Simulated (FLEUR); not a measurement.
# TiNi: energy against a fixed spin moment, part 2 of 2

How stiff is the moment of TiNi, and are there other minima?

FLEUR MaX-R8.1; PBE; all-electron FLAPW, Dirac cores, scalar-relativistic bands.

So far. Step 2 (Unconstrained state): After 44 cycles the seed has died away: no moment is left. Step 3 (No spin polarisation): Its energy lies -0.0 meV a cell from the free run's.

## 4. Moment fixed at 0.075 μB

Two Fermi energies hold the total moment; the run starts from the free run's density.

The input, inp.xml:

```
<?xml version="1.0" encoding="UTF-8" standalone="no"?>
<fleurInput fleurInputVersion="0.39">
   <comment>
      TiNi
   </comment>
   <calculationSetup>
      <cutoffs Kmax="3.6" Gmax="10.8" GmaxXC="10.8" numbands="0"/>
      <scfLoop itmax="120" minDistance="0.00002" maxIterBroyd="15" imix="Anderson" alpha="0.05" precondParam="0.0" spinf="2.0" sdNocoIR="T"/>
      <coreElectrons ctail="T" frcor="F" kcrel="0" coretail_lmax="0"/>
      <xcFunctional name="pbe" relativisticCorrections="F"/>
      <magnetism jspins="2" fixed_moment="-0.075"/>
      <soc l_soc="F" theta="0.0" phi="0.0" spav="F"/>
      <expertModes spex="0" secvar="F"/>
      <geometryOptimization l_f="F" forcealpha="1.0" forcemix="BFGS" epsdisp="0.00001" epsforce="0.00001"/>
      <ldaU l_linMix="F" mixParam="0.05" spinf="1.0"/>
   </calculationSetup>
   <cell>
      <bzIntegration valenceElectrons="30.0" mode="hist" fermiSmearingEnergy="0.00183747">
         <kPointListSelection listName="default-1"/>
         <xi:include xmlns:xi="http://www.w3.org/2001/XInclude" href="kpts.xml"> </xi:include>
      </bzIntegration>
      <xi:include xmlns:xi="http://www.w3.org/2001/XInclude" href="sym.xml"> </xi:include>
      <bulkLattice scale="1.0">
         <bravaisMatrix>
            <row-1>    5.6975242656690002     0.0000000000000000     0.0000000000000000</row-1>
            <row-2>    0.0000000000000000     5.6975242656690002     0.0000000000000000</row-2>
            <row-3>    0.0000000000000000     0.0000000000000000     5.6975242656690002</row-3>
         </bravaisMatrix>
      </bulkLattice>
   </cell>
   <atomSpecies>
      <species name="Titanium (Ti)" element="Ti" atomicNumber="22">
         <mtSphere radius="2.41" gridPoints="797" logIncrement="0.015"/>
         <atomicCutoffs lmax="10" lnonsphr="8"/>
         <electronConfig flipSpins="F">
            <coreConfig>(1s1/2) (2s1/2) (2p1/2) (2p3/2)</coreConfig>
            <valenceConfig>(3s1/2) (3p1/2) (3p3/2) (4s1/2) (3d3/2) (3d5/2)</valenceConfig>
            <stateOccupation state="(3d3/2)" spinUp="0.400000" spinDown="0.400000"/>
            <stateOccupation state="(3d5/2)" spinUp="0.600000" spinDown="0.600000"/>
         </electronConfig>
         <energyParameters s="4" p="4" d="3" f="4"/>
         <lo type="SCLO" l="0" n="3" eDeriv="0"/>
         <lo type="SCLO" l="1" n="3" eDeriv="0"/>
      </species>
      <species name="Nickel (Ni1.000" element="Ni" atomicNumber="28">
         <mtSphere radius="2.41" gridPoints="797" logIncrement="0.015"/>
         <atomicCutoffs lmax="10" lnonsphr="8"/>
         <electronConfig flipSpins="F">
            <coreConfig>(1s1/2) (2s1/2) (2p1/2) (2p3/2)</coreConfig>
            <valenceConfig>(3s1/2) (3p1/2) (3p3/2) (4s1/2) (3d3/2) (3d5/2)</valenceConfig>
            <stateOccupation state="(3d3/2)" spinUp="1.6" spinDown="1.6"/>
            <stateOccupation state="(3d5/2)" spinUp="2.9" spinDown="1.9"/>
         </electronConfig>
         <energyParameters s="4" p="4" d="3" f="4"/>
         <lo type="SCLO" l="0" n="3" eDeriv="0"/>
         <lo type="SCLO" l="1" n="3" eDeriv="0"/>
      </species>
   </atomSpecies>
   <atomGroups>
      <atomGroup species="Titanium (Ti)">
         <relPos label="                   1">1.000/2.000 1.000/2.000 1.000/2.000</relPos>
         <force calculate="T" relaxXYZ="TTT"/>
      </atomGroup>
      <atomGroup species="Nickel (Ni1.000">
         <relPos label="                   2">.0000000000 .0000000000 .0000000000</relPos>
         <force calculate="T" relaxXYZ="TTT"/>
      </atomGroup>
   </atomGroups>
   <output dos="F" band="F" slice="F">
      <bandDOS minEnergy="-.5*Htr" maxEnergy="0.5*Htr" sigma="0.015" storeEVData="T"/>
      <plotting iplot="0" polar="F">
         <plot TwoD="T" vec1="  1.0  0.0  0.0" vec2="  0.0  1.0  0.0" vec3="  0.0  0.0  1.0" zero="  0.0  0.0  0.0" file="plot"/>
      </plotting>
      <moessbauerParams electricFieldGradient="F" isomerShift="F" coreHyperfine="F" valenceHyperfine="F"/>
   </output>
</fleurInput>
```

Launch:

```bash
OMP_NUM_THREADS=1 mpirun -n 4 fleur_MPI > fleur.log
```

What it wrote:

```text
[banner, memory and clock lines left out]
Welcome to FLEUR        (www.flapw.de)
      MaX-Release 8.1          (www.max-centre.eu)

 ========== k-point set info ==========
 Selected k-point list: default-1
 k-point list type: mesh
 12 x 12 x 12
 Number of k points: 84

 [... set-up left out ...]
 Iteration:     1   Distance:       0.92988658 me/bohr^3
 Iteration:     2   Distance:       0.88560567 me/bohr^3
 Iteration:     3   Distance:       0.06555975 me/bohr^3
 Iteration:     4   Distance:       0.06217424 me/bohr^3
 Iteration:     5   Distance:       0.02091535 me/bohr^3
 Iteration:     6   Distance:       0.01851346 me/bohr^3
 Iteration:     7   Distance:       0.00401274 me/bohr^3
 Iteration:     8   Distance:       0.00285715 me/bohr^3
 Iteration:     9   Distance:       0.00315798 me/bohr^3
 Iteration:    10   Distance:       0.00138114 me/bohr^3
 Iteration:    11   Distance:       0.00049221 me/bohr^3
 Iteration:    12   Distance:       0.00050054 me/bohr^3
 Iteration:    13   Distance:       0.00017598 me/bohr^3
 Iteration:    14   Distance:       0.00001550 me/bohr^3

 ********************************************************************
 Run finished successfully
 Stop message:
   all done
 ********************************************************************

--- out.xml (last complete iteration) ---
<iteration numberForCurrentRun="   14" overallNumber="   58">
         [... left out ...]
         <bandgap value="0.0082534399" units="eV"/>
         <sumValenceSingleParticleEnergies value="-12.2067666308" units="Htr"/>
         <bandgap value="0.0075388080" units="eV"/>
         <sumValenceSingleParticleEnergies value="-24.4033912108" units="Htr"/>
         <FermiEnergy value="0.3385478230" units="Htr"/>
         <FixedTotalMoment fermiEnergyUp="0.3383030899" fermiEnergyDown="0.3385478230" units="Htr"/>
         [... left out ...]
         <magneticMomentsInMTSpheres units="muBohr">
            <globalMagMoment atomType="1" vec="0.00000   0.00000  -0.04196"/>
            <globalMagMoment atomType="2" vec="0.00000   0.00000  -0.02354"/>
         </magneticMomentsInMTSpheres>
         [... left out ...]
         <totalEnergy value="    -2374.6753543657" units="Htr">
            <sumOfEigenvalues value="    -1369.9373344088">
               <coreElectrons value="-1345.5339431980"/>
               <valenceElectrons value="-24.4033912108"/>
            </sumOfEigenvalues>
         [... left out ...]
            <freeEnergy value="-2374.6763484083"/>
            <extrapolationTo0K value="-2374.6758513870"/>
         </totalEnergy>
         <densityConvergence units="me/bohr^3">
            <chargeDensity spin="1" distance="0.0000093891"/>
            <chargeDensity spin="2" distance="0.0000064943"/>
            <overallChargeDensity distance="0.0000045102"/>
            <spinDensity distance="0.0000155022"/>
         </densityConvergence>
      </iteration>
```

Elapsed: 11 s, on 4 MPI ranks of Intel Xeon Platinum 8559C (Emerald Rapids), shared host; peak memory 0.24 GiB; 44 s of CPU time.

Read from the output:

```
magnetization : -0.075 μB
```

Its energy lies +0.1 meV a cell from the free run's.

## 5. Moment fixed at 0.15 μB

Edit inp.xml of step 4 so:

```diff
@@ -10,3 +10,3 @@
       <xcFunctional name="pbe" relativisticCorrections="F"/>
-      <magnetism jspins="2" fixed_moment="-0.075"/>
+      <magnetism jspins="2" fixed_moment="-0.15"/>
       <soc l_soc="F" theta="0.0" phi="0.0" spav="F"/>
```

What it wrote:

```text
[banner, memory and clock lines left out]
Welcome to FLEUR        (www.flapw.de)
      MaX-Release 8.1          (www.max-centre.eu)

 ========== k-point set info ==========
 Selected k-point list: default-1
 k-point list type: mesh
 12 x 12 x 12
 Number of k points: 84

 [... set-up left out ...]
 Iteration:     1   Distance:       1.85859602 me/bohr^3
 Iteration:     2   Distance:       1.77013707 me/bohr^3
 Iteration:     3   Distance:       0.13129019 me/bohr^3
 Iteration:     4   Distance:       0.12446203 me/bohr^3
 Iteration:     5   Distance:       0.04073789 me/bohr^3
[...]
<sumOfEigenvalues value="    -1369.9364458361">
               <coreElectrons value="-1345.5334599457"/>
               <valenceElectrons value="-24.4029858904"/>
            </sumOfEigenvalues>
         [... left out ...]
            <freeEnergy value="-2374.6763334276"/>
            <extrapolationTo0K value="-2374.6758479721"/>
         </totalEnergy>
         <densityConvergence units="me/bohr^3">
            <chargeDensity spin="1" distance="0.0000106933"/>
            <chargeDensity spin="2" distance="0.0000082498"/>
            <overallChargeDensity distance="0.0000100821"/>
            <spinDensity distance="0.0000162223"/>
         </densityConvergence>
      </iteration>
```

It took 14 s on 4 MPI ranks; peak memory 0.26 GiB; 56 s of CPU time.

Read from the output:

* magnetization: -0.15 μB

Its energy lies +0.5 meV a cell from the free run's.

## 6. Moment fixed at 0.225 μB

Edit inp.xml of step 5 so:

```diff
@@ -10,3 +10,3 @@
       <xcFunctional name="pbe" relativisticCorrections="F"/>
-      <magnetism jspins="2" fixed_moment="-0.15"/>
+      <magnetism jspins="2" fixed_moment="-0.225"/>
       <soc l_soc="F" theta="0.0" phi="0.0" spav="F"/>
```

What it wrote:

```text
[banner, memory and clock lines left out]
Welcome to FLEUR        (www.flapw.de)
      MaX-Release 8.1          (www.max-centre.eu)

 ========== k-point set info ==========
 Selected k-point list: default-1
 k-point list type: mesh
 12 x 12 x 12
 Number of k points: 84

 [... set-up left out ...]
 Iteration:     1   Distance:       2.78459771 me/bohr^3
 Iteration:     2   Distance:       2.65217005 me/bohr^3
 Iteration:     3   Distance:       0.19943127 me/bohr^3
 Iteration:     4   Distance:       0.18631026 me/bohr^3
 Iteration:     5   Distance:       0.05950395 me/bohr^3
[...]
<sumOfEigenvalues value="    -1369.9349190937">
               <coreElectrons value="-1345.5326239581"/>
               <valenceElectrons value="-24.4022951356"/>
            </sumOfEigenvalues>
         [... left out ...]
            <freeEnergy value="-2374.6763055278"/>
            <extrapolationTo0K value="-2374.6758383756"/>
         </totalEnergy>
         <densityConvergence units="me/bohr^3">
            <chargeDensity spin="1" distance="0.0000062856"/>
            <chargeDensity spin="2" distance="0.0000073021"/>
            <overallChargeDensity distance="0.0000105188"/>
            <spinDensity distance="0.0000086610"/>
         </densityConvergence>
      </iteration>
```

It took 14 s on 4 MPI ranks; peak memory 0.26 GiB; 55 s of CPU time.

Numbers from this step:

| Quantity | Value |
| --- | --- |
| magnetization | -0.225 μB |

Its energy lies +1.3 meV a cell from the free run's.

## 7. All moments

The other moments were run in the same way.

Table of energy over the lowest by total spin moment:

```csv
total spin moment (μB a cell),energy over the lowest (meV a cell)
0.000,0
0.000,0.00129
0.075,0.129
0.150,0.537
0.225,1.30
0.300,2.52
0.375,4.40
0.450,7.16
0.525,11.0
0.600,16.0
```

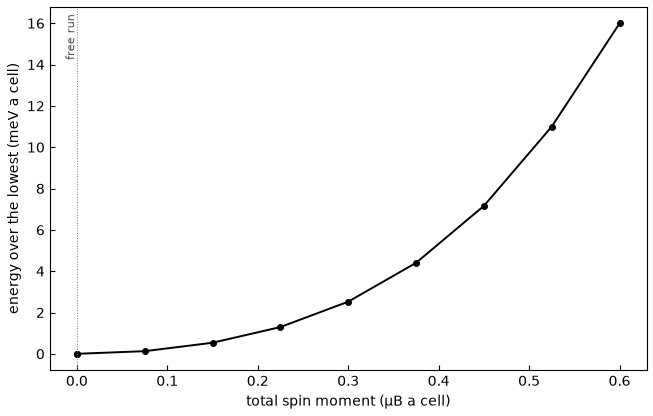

Energy over the lowest, plotted against total spin moment.

Moment, largest sphere moment against total spin moment:

```csv
total spin moment (μB a cell),"moment, largest sphere moment (μB)"
0.000,0
0.000,1.0e-5
0.075,0.0420
0.150,0.0838
0.225,0.126
0.300,0.167
0.375,0.209
0.450,0.251
0.525,0.292
0.600,0.332
```

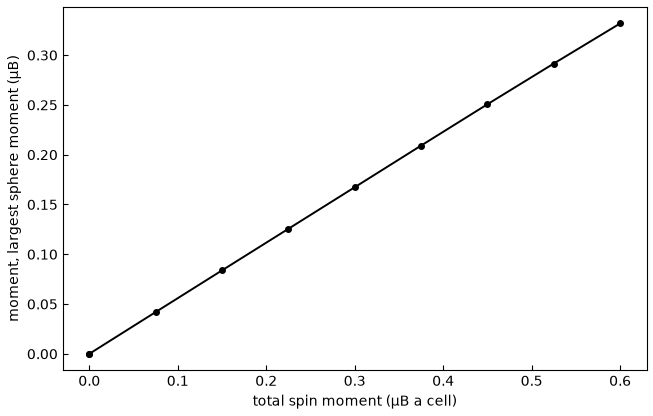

Moment, largest sphere moment against total spin moment.

## 8. Results

```yaml
moment_of_the_free_run: 9.0e-6 μB a cell
moment_of_the_lowest_point: 0 μB a cell
energy_of_the_spinless_run: 0 meV a cell over the lowest
```

The curve is lowest at zero moment. The free run fell to the same state without moments. Opposed orders, which also have no total moment, were not run.

[Logs and program files are shortened in this print: banners, set-up blocks, solver, clock and traceback lines can be left out without a mark of their own.]

[Logs are printed without paths, hosts, clocks, repeated set-up lines and the standing remarks that a program may print on its own settings, such as how far it seeks lower states.]

[Hosts, paths, dates, database ids (printed as entryN), source tags and the programs' standing remarks are cut or masked in the printed files.]

[Where a cell is said to come from a database of computed structures, the database is the Materials Project.]
